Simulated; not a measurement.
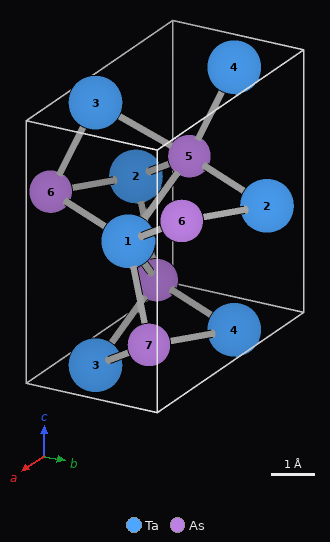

Fig. 1: The input geometry (ball-and-stick view of the cell of the calculation, seen at an oblique angle; atoms are numbered from 1 in the order of the input). Near neighbours in the crystal (not all of them lie inside the picture): Ta has 6 As at 2.62 to 2.63 Å; As has 6 Ta at 2.62 to 2.63 Å.

**Geometry relaxation of TaAs**

- system: TaAs (I4₁md, 8 atoms in the cell)
- method: DFT PBE, scalar-relativistic, plane waves, PAW, no spin polarisation

The structure derives from an entry of the Crystallography Open Database. It belongs to a series of runs on one base structure; here: 4 of 4 Nb sites taken by Ta, cell and atoms relaxed. Figures and captions count atoms from 1; the log counts them from 0 in places.

**The input**
```yaml
crystal:
  lattice:
    - [-3.4629443794, -3.4629443794, 0.0]
    - [-3.4629443794, 3.4629443794, 0.0]
    - [1.7314721897, 1.7314721897, -5.8676126042]
  atoms:
    - { symbol: Ta, position: [0.7508803047, 0.5, 0.5017606095] }
    - { symbol: Ta, position: [0.2508803047, 0.0, 0.5017606095] }
    - { symbol: Ta, position: [0.7508803047, 0.25, 0.0017606095] }
    - { symbol: Ta, position: [0.2508803047, 0.75, 0.0017606095] }
    - { symbol: As, position: [0.3331196953, 0.5, 0.6662393905] }
    - { symbol: As, position: [0.8331196953, 0.0, 0.6662393905] }
    - { symbol: As, position: [0.8331196953, 0.75, 0.1662393905] }
    - { symbol: As, position: [0.3331196953, 0.25, 0.1662393905] }
basis:
  ecutwfc: 420
kpoints:
  mp_grid: { grid: [8, 8, 8] }
hamiltonian:
  xc: pbe
scf:
  occupations: { method: gaussian, width: 0.1 }
output:
  forces: true
  stress: true
  eigenvalues: true
relax:
  adjacent_minimum: "off"
  f_tol: 0.015
  max_steps: 60
  cell: { stress_tol: 0.15 }
```

Launched with:
```bash
dft run input.yaml --threads 1 --pin off --max-ram 2560MiB --backend cpu --events-out ev --progress --plain --runs-dir out
```

**Output**
```
Engine: dft, x86_64-unknown-linux-gnu
Pseudopotentials: kind: paw
Pseudopotential: Ta, paw, valence charge 13, recommended cutoff 420 eV (normal), Ta.paw
Pseudopotential: As, paw, valence charge 15, recommended cutoff 420 eV (normal), As.paw
Functional definition: PBE
  parameter kappa = 0.804
  parameter beta = 0.06672455060314922
  exchange = pbe_x(kappa = kappa, mu = beta*pi^2/3)
  correlation = pbe_c(beta = beta)
Crystal: 8 atoms, lattice volume = 140.729 Å³
Basis set: ecut = 420 eV, 2779 PW (Γ), exchange–correlation on 72×72×90 points (8 copies of the dense FFT grid, shifted against one another)
Bands: 68, of which v1, the nominal top of the filled ones, is band 56 counted from 1 (55 counted from 0)
Symmetry: 8 space group operations
Space group: I41md (ITA 109), of the structure as read, at distance tolerance 5.2e-5 Å
k-points: 105 of 512 (time reversal used)
Non-local potential: Ta, projectors of the file, l = 0: 3, l = 1: 2, l = 2: 2, l = 3: 1
Non-local potential: As, projectors of the file, l = 0: 2, l = 1: 2, l = 2: 3, l = 3: 1
PAW form: soft (Blöchl's): semilocal exchange-correlation on the pseudo side does not see the compensation charge
PAW one-centre angular grid: Ta, 590 points (default); XC on 64 Gauss nodes
PAW one-centre angular grid: As, 590 points (default); XC on 64 Gauss nodes
Initial density: superposition of atomic densities (neutral atoms: chi_scale 0, normalization atom), corrected by the library's trained network
Initial wavefunctions: pseudopotential atomic-orbital guess
Functional: x = pbe(κ = 0.804, μ = 0.2195149727645171), c = pbe(β = 0.06672455060314922)
SCF iter   1: F=—  HF=-59157.918259 eV  |F-HF|=—  |Δ(HF+E_count)|=         —  Δρ=7.25e-3  dr2=6.38e-2  ethr=1.77e-3  ⟨swp⟩=5.8  Hψ=26510  notcnv=0
preconditioner: auto → Kerker (q_TF=auto, 2.626 Å⁻¹)  [metal: Δε(μ)=0.038 eV  Ē_g=7.465 eV  σ=0.100 eV  W_gap=0.21  n_scr=42 (ndim 8)  ℏωp=19.8 eV  f_vac=0.000  D(μ)=0.99/eV (n_scr^D=2)]
SCF iter   2: F=—  HF=-59157.912122 eV  |F-HF|=—  |Δ(HF+E_count)|=   6.14e-3  Δρ=4.04e-3  dr2=1.66e-2  ethr=5.70e-5  ⟨swp⟩=1.0  Hψ=8295  notcnv=0  defer=1
SCF iter   3: F=—  HF=-59157.912548 eV  |F-HF|=—  |Δ(HF+E_count)|=   4.26e-4  Δρ=9.18e-4  dr2=9.17e-4  ethr=1.48e-5  ⟨swp⟩=3.0  Hψ=12031  notcnv=0  defer=1
SCF iter   4: F=—  HF=-59157.912197 eV  |F-HF|=—  |Δ(HF+E_count)|=   3.51e-4  Δρ=4.05e-4  dr2=2.74e-4  ethr=8.19e-7  ⟨swp⟩=2.0  Hψ=12042  notcnv=0  defer=1
SCF iter   5: F=—  HF=-59157.912155 eV  |F-HF|=—  |Δ(HF+E_count)|=   4.17e-5  Δρ=8.38e-5  dr2=1.61e-5  ethr=2.44e-7  ⟨swp⟩=2.0  Hψ=8487  notcnv=0  defer=1
SCF iter   6: F=—  HF=-59157.912165 eV  |F-HF|=—  |Δ(HF+E_count)|=   1.01e-5  Δρ=1.65e-5  dr2=4.82e-7  ethr=1.44e-8  ⟨swp⟩=2.0  Hψ=12061  notcnv=0  defer=1
SCF iter   7: F=-59157.912165 eV  HF=-59157.912165 eV  |F-HF|=5.85e-9  |Δ(HF+E_count)|=   2.66e-8  Δρ=3.60e-6  dr2=1.85e-8  ethr=8.93e-11  ⟨swp⟩=8.5  Hψ=28200  notcnv=0
SCF 1 converged in 7 iterations: F = -59157.912165 eV  dr2 = 1.85e-8
  greatest PAW one-centre occupation: 0.999 electrons in one spin orbital (limit 2), on the As atom at site 7 (counted from 0), in its partial waves of l = 2
relax step   1: F+E_penalty+E_count = -59157.91216493 eV  Δ(F+E_penalty+E_count) = +0.000e0 eV  max|allowed force component| = 1.885e-3 eV/Å  Δτ_max = 0.0000 Å  P = -0.013 GPa  Ω = 140.729 Å³  (7 SCF iters, dr2 threshold 1.00e-7 eV, accepted)
Initial density: handed on by an earlier stage of this run
Initial wavefunctions: pseudopotential atomic-orbital guess (no wavefunctions were taken with the density)
iter 1 solved again at ethr=1.39e-8 eV; its pass at ethr=3.10e-3 eV (dr2=1.56e-5 eV) is discarded
SCF iter   1: F=—  HF=-59157.912145 eV  |F-HF|=—  |Δ(HF+E_count)|=         —  Δρ=3.56e-6  dr2=1.78e-8  ethr=1.39e-8  ⟨swp⟩=3.4  Hψ=47345  notcnv=0
preconditioner: auto → Kerker (q_TF=auto, 2.626 Å⁻¹)  [metal: Δε(μ)=0.049 eV  Ē_g=7.421 eV  σ=0.100 eV  W_gap=0.27  n_scr=42 (ndim 8)  ℏωp=19.8 eV  f_vac=0.000  D(μ)=0.98/eV (n_scr^D=2)]
SCF iter   2: F=—  HF=-59157.912165 eV  |F-HF|=—  |Δ(HF+E_count)|=   2.02e-5  Δρ=2.58e-6  dr2=1.02e-8  ethr=1.59e-11  ⟨swp⟩=2.4  Hψ=12690  notcnv=0
SCF iter   3: F=—  HF=-59157.912165 eV  |F-HF|=—  |Δ(HF+E_count)|=   4.45e-9  Δρ=6.55e-7  dr2=8.91e-10  ethr=9.07e-12  ⟨swp⟩=2.0  Hψ=9196  notcnv=0
iter 4 did not close the SCF: its close was put off for the readings that it lacked (scf_convergence_deferred on its scf_iter line)
SCF iter   4: F=-59157.912165 eV  HF=-59157.912165 eV  |F-HF|=4.37e-11  |Δ(HF+E_count)|=  1.31e-10  Δρ=2.69e-7  dr2=6.83e-11  ethr=1.00e-12  ⟨swp⟩=2.0  Hψ=12585  notcnv=0
iter 5 did not close the SCF: its close was put off for the readings that it lacked (scf_convergence_deferred on its scf_iter line)
SCF iter   5: F=-59157.912165 eV  HF=-59157.912165 eV  |F-HF|=1.46e-11  |Δ(HF+E_count)|=  1.46e-11  Δρ=6.02e-8  dr2=5.92e-12  ethr=1.00e-12  ⟨swp⟩=1.0  Hψ=7140  notcnv=0
iter 6 did not close the SCF: its close was put off for the readings that it lacked (scf_convergence_deferred on its scf_iter line)
SCF iter   6: F=-59157.912165 eV  HF=-59157.912165 eV  |F-HF|=3.64e-11  |Δ(HF+E_count)|=  4.37e-11  Δρ=2.30e-8  dr2=6.61e-13  ethr=1.00e-12  ⟨swp⟩=1.0  Hψ=7140  notcnv=0
iter 7 did not close the SCF: its close was put off for the readings that it lacked (scf_convergence_deferred on its scf_iter line)
SCF iter   7: F=-59157.912165 eV  HF=-59157.912165 eV  |F-HF|=2.18e-11  |Δ(HF+E_count)|=  3.64e-11  Δρ=8.38e-9  dr2=8.98e-14  ethr=1.00e-12  ⟨swp⟩=1.0  Hψ=7140  notcnv=0
SCF iter   8: F=-59157.912165 eV  HF=-59157.912165 eV  |F-HF|=0.00e0  |Δ(HF+E_count)|=  2.18e-11  Δρ=2.40e-9  dr2=9.97e-15  ethr=1.00e-12  ⟨swp⟩=1.0  Hψ=14700  notcnv=0
SCF 2 converged in 8 iterations: F = -59157.912165 eV  dr2 = 9.97e-15
relax step   2: F+E_penalty+E_count = -59157.91216493 eV  Δ(F+E_penalty+E_count) = -2.343e-9 eV  max|allowed force component| = 1.883e-3 eV/Å  Δτ_max = 0.0000 Å  P = -0.013 GPa  Ω = 140.729 Å³  stress off target by 2.74e-2 GPa  SCF on the basis re-selected at this cell (its energy is not comparable with the rows above)  (8 SCF iters)
```

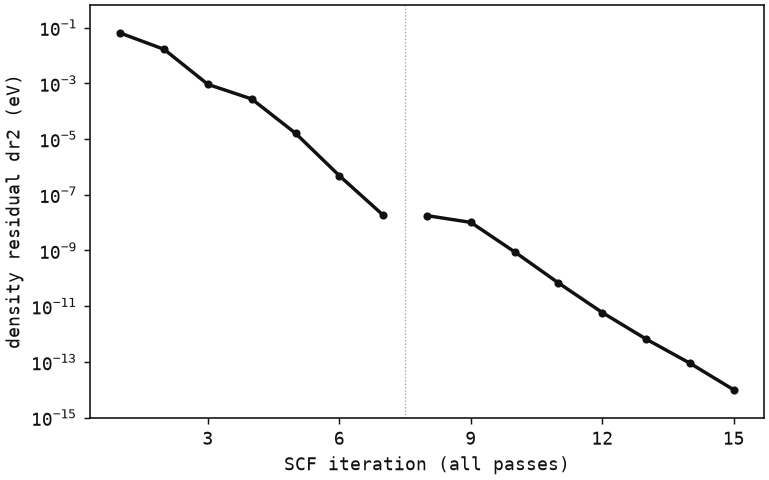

Fig. 2: Convergence of the self-consistent field: density residual dr2 against the SCF iteration. The dotted lines part the SCF passes of the relaxation: geometry steps, rejected trials and re-solves on a re-selected basis. The passes take 7 and 8 iterations.

```
basis re-selected at this cell: Δ(F+E_penalty+E_count) = -2.343e-9 eV, ΔP = -0.000 GPa vs the last step (what re-selecting the basis moved, of the pressure what is left beyond the Pulay correction that the steps carried, after the strain that the cell walked since its last selection, with what the two solves' SCF thresholds leave and, on support functions, any second-order correction that the steps lacked; it is no measure of the basis error at this ecutwfc). This SCF's stress stands 2.74e-2 GPa from its target on what of the cell is left free (relax.cell.stress_tol is 1.50e-1 GPa) and its largest allowed force component is 1.88e-3 eV/Å (relax.f_tol is 1.50e-2 eV/Å): within both
SCF converged after 8 iterations
Free energy (F): -59157.912165 eV
Harris-Foulkes:  -59157.912165 eV  (|F-HF|=0.00e0)
Internal energy: -59157.907259 eV  (E = F + TS)
E sigma→0 (E₀):  -59157.909712 eV
Entropy (-TS):   -0.004906 eV (-0.613 meV/atom)
Fermi energy:    16.851493 eV
--- Per-component energies (eV) ---
  E_band       = -1128.395011
  E_kinetic    = 1884.410956
  E_local      = -8156.647903  (includes V_loc(G=0)·N_el)
  E_nonlocal   = -2622.690922
  E_hartree    = 4218.967573
  E_xc         = -1195.512813
  E_vxc        = -1140.298638  (∫ρ·V_xc dr)
  E_paw        = -40931.562884  (= ΣΔE_a)
  E_vpaw       = 468.895735  (= ΣTr[D̂ρ^β])
  E_aug_tail   = 0.000617  (compensation charges beyond the density's cutoff)
  E_ewald      = -12354.871882
  E_smearing   = -0.004906  (= −TS)
  E_closure    = 0.000000  (closes the sum)
  Σ components = -59157.912165   (vs F -59157.912165, Δ=0.00e0)
--- Forces (eV/Å), atoms counted from 1 ---
  atom   1  Ta    -0.00000000    -0.00000000     0.00188263
  atom   2  Ta    -0.00000000    -0.00000000     0.00188263
  atom   3  Ta     0.00000000     0.00000000     0.00188263
  atom   4  Ta     0.00000000     0.00000000     0.00188263
  atom   5  As     0.00000000    -0.00000000    -0.00188263
  atom   6  As     0.00000000    -0.00000000    -0.00188263
  atom   7  As     0.00000000     0.00000000    -0.00188263
  atom   8  As     0.00000000     0.00000000    -0.00188263
  max |Σ_I F_I| component: 1.10e-9 eV/Å
--- Stress (GPa, compression-positive) ---
       -0.027280      -0.000147       0.000000
       -0.000147      -0.027280       0.000000
        0.000000       0.000000       0.017026
  P = ⅓ Tr σ = -0.0125 GPa (-0.125 kbar)
--- Band table (eV; the first three rows and the last of 105) ---
  k-point 0: bands = ["-51.5211", "-51.5112", "-51.5082", "-51.5082", "-18.9481", "-18.9481", "-18.9189", "-18.9189", "-18.8966", "-18.8966", "-18.8886", "-18.8847", "-18.8814", "-18.8814", "-18.8730", "-18.8722", "-18.8722", "-18.8713", "-18.8688", "-18.8677", "-18.8677", "-18.8607", "-18.8528", "-18.8528", "-18.1862", "-18.1862", "-18.1037", "-18.0478", "-18.0478", "-18.0320", "-18.0320", "-17.9266", "-17.9266", "-17.9034", "-17.9034", "-17.8647", "2.9053", "5.3799", "5.6435", "5.6435", "9.9295", "11.3058", "11.3058", "11.8010", "11.8010", "13.6706", "13.6706", "13.7656", "14.3661", "14.3661", "14.5317", "14.9422", "15.1992", "15.1992", "15.7119", "15.7119", "17.7175", "18.3834", "19.1587", "19.5834", "19.5834", "19.8585", "19.8585", "19.8590", "19.8590", "20.1505", "20.5742", "20.5742"]
  k-point 1: bands = ["-51.5207", "-51.5116", "-51.5082", "-51.5082", "-18.9482", "-18.9482", "-18.9199", "-18.9199", "-18.8960", "-18.8960", "-18.8881", "-18.8845", "-18.8822", "-18.8822", "-18.8729", "-18.8713", "-18.8709", "-18.8709", "-18.8689", "-18.8674", "-18.8674", "-18.8615", "-18.8528", "-18.8528", "-18.1862", "-18.1862", "-18.0947", "-18.0500", "-18.0500", "-18.0320", "-18.0320", "-17.9246", "-17.9246", "-17.9034", "-17.9034", "-17.8739", "2.9722", "5.2263", "5.6435", "5.6435", "10.1486", "11.2980", "11.2980", "11.8124", "11.8124", "13.6658", "13.6658", "13.6780", "14.2811", "14.2811", "14.4520", "14.8849", "15.3199", "15.3199", "15.7127", "15.7127", "17.7403", "18.3551", "19.3475", "19.5888", "19.5888", "19.6625", "19.7279", "19.7279", "19.8562", "19.8562", "20.5706", "20.5706"]
  k-point 2: bands = ["-51.5196", "-51.5126", "-51.5082", "-51.5082", "-18.9482", "-18.9482", "-18.9222", "-18.9222", "-18.8954", "-18.8954", "-18.8868", "-18.8839", "-18.8831", "-18.8831", "-18.8727", "-18.8715", "-18.8691", "-18.8680", "-18.8680", "-18.8671", "-18.8671", "-18.8636", "-18.8528", "-18.8528", "-18.1862", "-18.1862", "-18.0690", "-18.0552", "-18.0552", "-18.0321", "-18.0321", "-17.9200", "-17.9200", "-17.9034", "-17.9034", "-17.9001", "3.1690", "4.8434", "5.6436", "5.6436", "10.7244", "11.2905", "11.2905", "11.8236", "11.8236", "13.4450", "13.6609", "13.6609", "14.1292", "14.1292", "14.2756", "14.6366", "15.5644", "15.5644", "15.7134", "15.7134", "17.8063", "18.2760", "19.3392", "19.4570", "19.4570", "19.5943", "19.5943", "19.7715", "19.8538", "19.8538", "20.5670", "20.5670"]
  k-point 104: bands = ["-51.5145", "-51.5145", "-51.5097", "-51.5097", "-18.9427", "-18.9427", "-18.9143", "-18.9143", "-18.9116", "-18.9116", "-18.8983", "-18.8983", "-18.8824", "-18.8824", "-18.8738", "-18.8738", "-18.8631", "-18.8631", "-18.8615", "-18.8615", "-18.8587", "-18.8587", "-18.8582", "-18.8582", "-18.2184", "-18.2184", "-18.0737", "-18.0737", "-18.0165", "-18.0165", "-18.0011", "-18.0011", "-17.9038", "-17.9038", "-17.8814", "-17.8814", "5.1110", "5.1110", "5.4657", "5.4657", "9.6013", "9.6013", "10.8495", "10.8495", "12.8608", "12.8608", "13.4170", "13.4170", "14.4268", "14.4268", "14.6958", "14.6958", "15.1310", "15.1310", "16.7274", "16.7274", "16.8396", "16.8396", "18.4039", "18.4039", "19.0517", "19.0517", "19.3335", "19.3335", "19.8613", "19.8613", "20.2551", "20.2551"]
--- Relaxed structure (1 steps of the walk, 1 accepted, 1 SCFs on fresh bases) ---
  F+E_penalty+E_count = -59157.91216493 eV   max|allowed force component| = 1.883e-3 eV/Å   (the final SCF, on the basis selected at the relaxed cell)
  cell:  # Å, volume = 140.7286 Å³
    - [-3.4629443794, -3.4629443794, 0.0]
    - [-3.4629443794, 3.4629443794, 0.0]
    - [1.7314721897, 1.7314721897, -5.8676126042]
  atoms:
    - { symbol: Ta, position: [0.7508803047500001, 0.49999999999999994, 0.5017606095000001] }
    - { symbol: Ta, position: [0.25088030475000006, 0.0, 0.5017606095000001] }
    - { symbol: Ta, position: [0.75088030475, 0.24999999999999994, 0.0017606095000000002] }
    - { symbol: Ta, position: [0.25088030475, 0.75, 0.0017606095000000002] }
    - { symbol: As, position: [0.33311969525000007, 0.5, 0.6662393905000001] }
    - { symbol: As, position: [0.8331196952500001, 0.0, 0.6662393905000001] }
    - { symbol: As, position: [0.8331196952500002, 0.7500000000000001, 0.16623939050000003] }
    - { symbol: As, position: [0.33311969525000007, 0.25000000000000006, 0.16623939050000003] }
```

**Trajectory as extended XYZ (Å, eV, eV/Å), 2 frames, from step=1 to step=2**
```
8
Lattice="-3.4629 -3.4629 0.0000 -3.4629 3.4629 0.0000 1.7315 1.7315 -5.8676" Properties=species:S:1:pos:R:3:forces:R:3 step=1 energy=-59157.91217 pressure_GPa=-0.01
Ta   -3.4629    0.0000   -2.9441    0.0000   0.0000   0.0019
Ta    0.0000    0.0000   -2.9441    0.0000   0.0000   0.0019
Ta   -3.4629   -1.7315   -0.0103    0.0000   0.0000   0.0019
Ta   -3.4629    1.7315   -0.0103    0.0000   0.0000   0.0019
As   -1.7315    1.7315   -3.9092    0.0000   0.0000  -0.0019
As   -1.7315   -1.7315   -3.9092    0.0000   0.0000  -0.0019
As   -5.1944    0.0000   -0.9754    0.0000   0.0000  -0.0019
As   -1.7315    0.0000   -0.9754    0.0000   0.0000  -0.0019
8
Lattice="-3.4629 -3.4629 0.0000 -3.4629 3.4629 0.0000 1.7315 1.7315 -5.8676" Properties=species:S:1:pos:R:3:forces:R:3 step=2 energy=-59157.91217 pressure_GPa=-0.01
Ta   -3.4629    0.0000   -2.9441    0.0000   0.0000   0.0019
Ta    0.0000    0.0000   -2.9441    0.0000   0.0000   0.0019
Ta   -3.4629   -1.7315   -0.0103    0.0000   0.0000   0.0019
Ta   -3.4629    1.7315   -0.0103    0.0000   0.0000   0.0019
As   -1.7315    1.7315   -3.9092    0.0000   0.0000  -0.0019
As   -1.7315   -1.7315   -3.9092    0.0000   0.0000  -0.0019
As   -5.1944    0.0000   -0.9754    0.0000   0.0000  -0.0019
As   -1.7315    0.0000   -0.9754    0.0000   0.0000  -0.0019
```

**Summary**

```json
{"quantity": "outcome", "value": "converged"}
{"quantity": "space group (tolerance 0.01 Å)", "value": "I4₁md (109)"}
{"quantity": "electrons treated", "value": "112"}
{"quantity": "free energy", "value": "−59157.9122 eV"}
{"quantity": "Fermi energy", "value": "16.851 eV"}
{"quantity": "gap on the k-point mesh", "value": "none (metallic)"}
{"quantity": "pressure", "value": "−0.01 GPa"}
{"quantity": "final volume", "value": "140.73 Å³"}
{"quantity": "largest force (length of the vector) at the end", "value": "0.002 eV/Å"}
{"quantity": "final cell", "value": "a = 4.897 Å, b = 4.897 Å, c = 6.358 Å, α = 90.00°, β = 112.65°, γ = 90.00°"}
{"quantity": "hardware", "value": "1 thread of Intel Xeon (Sapphire Rapids), 192 GiB of memory available, shared host"}
{"quantity": "wall time", "value": "3.1 min"}
{"quantity": "peak memory", "value": "0.94 GiB"}
```

**Remarks**

Spin–orbit coupling is left out, which matters for Ta.
